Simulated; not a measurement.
# PbS (Galena, Fm-3m): energy less the reference against strain, fitted and tested on a withheld row

The database entry behind the starting cell differs from later determinations by our own check (about 0.1 % short), so it need not match the best structure at ambient conditions.

System: PbS (Galena, Fm-3m), 1 S and 1 Pb in the cell. From the study “PbS (Galena, Fm-3m): modes against uniaxial strain along [110]”.

Method: DFT PBE, scalar-relativistic, plane waves, PAW; PAW set soft_1. Settings shared by all rows: cutoff 420 eV. Spin-orbit coupling is left out, which can matter for the heavy elements here. Only the zone centre was solved, so an instability at another wavevector cannot show here.

Stress is positive in compression; energies are extrapolated to zero smearing, and E0 is that at rest; imaginary frequencies occur in the series; the edges not held and the atoms are relaxed in each cell.

The table, with one value held back:

```csv
strain (%),energy less the reference (meV/atom)
-4,8.697
-3,4.851
-2,2.138
-1,0.530
0,0.000
1,0.522
2,2.067
3,4.608
4,?
```

**Question.** Fit the rows given and predict the energy less the reference at strain = 4 %.

**Law.** Counted from rest, the energy starts with the square of the strain, and a cubic term holds the first anharmonic part. In symbols, E = c2 x² + c3 x³, x in %, with energy less the reference in meV/atom.

**Fit.** Least squares on 7 rows gives c2 = 0.52554 and c3 = -0.0045022.

```
strain (%)  computed     fit  computed − fit
        -4     8.697  8.6968          0.0002
        -3     4.851  4.8514         -0.0004
        -2     2.138  2.1382         -0.0002
        -1     0.530  0.5300          0.0000
         1     0.522  0.5210          0.0010
         2     2.067  2.0661          0.0009
         3     4.608  4.6083         -0.0003
```

The cubic term is negative, so stretching costs less than compression of the same size.

**Prediction.** At strain = 4 % the law predicts 8.1205 meV/atom. The computed value is 8.116 meV/atom, 0.0045 below the prediction. The row lies beyond the fitted rows, so this is an extrapolation. The miss is 8.4 times the rms residual of the fit, 0.0005.

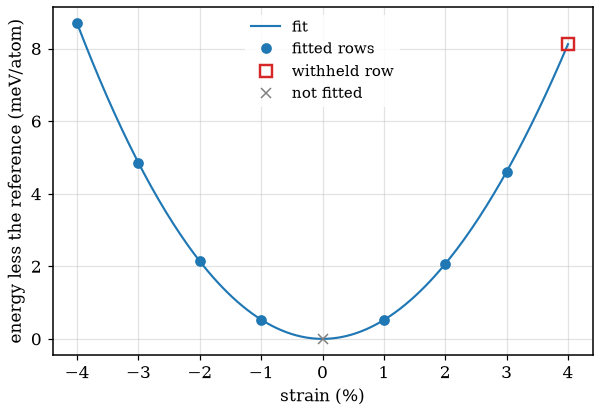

The rows, the fitted law and the withheld row.

Wall times in the study that this comes from, which may hold more runs than are used here (PBE, PbS, 2 atoms, cutoff 420 eV), all on 4 threads of Intel Xeon at 2.50GHz (Skylake/Cascade Lake), shared host:

| run | k-mesh | runs | wall time |
| --- | --- | --- | --- |
| cell relaxation | 10×10×10 | 1 | 7.2 s |
| cell relaxation | 16×16×16 | 9 | 8.8 to 80 s each |
| DFPT phonons | 16×16×16 | 9 | 2.5 to 3.2 min each |

[Logs are printed without paths, hosts, clocks, repeated set-up lines and the standing remarks that a program may print on its own settings, such as how far it seeks lower states.]

[Hosts, paths, dates, database ids (printed as entryN), source tags and the programs' standing remarks are cut or masked in the printed files.]
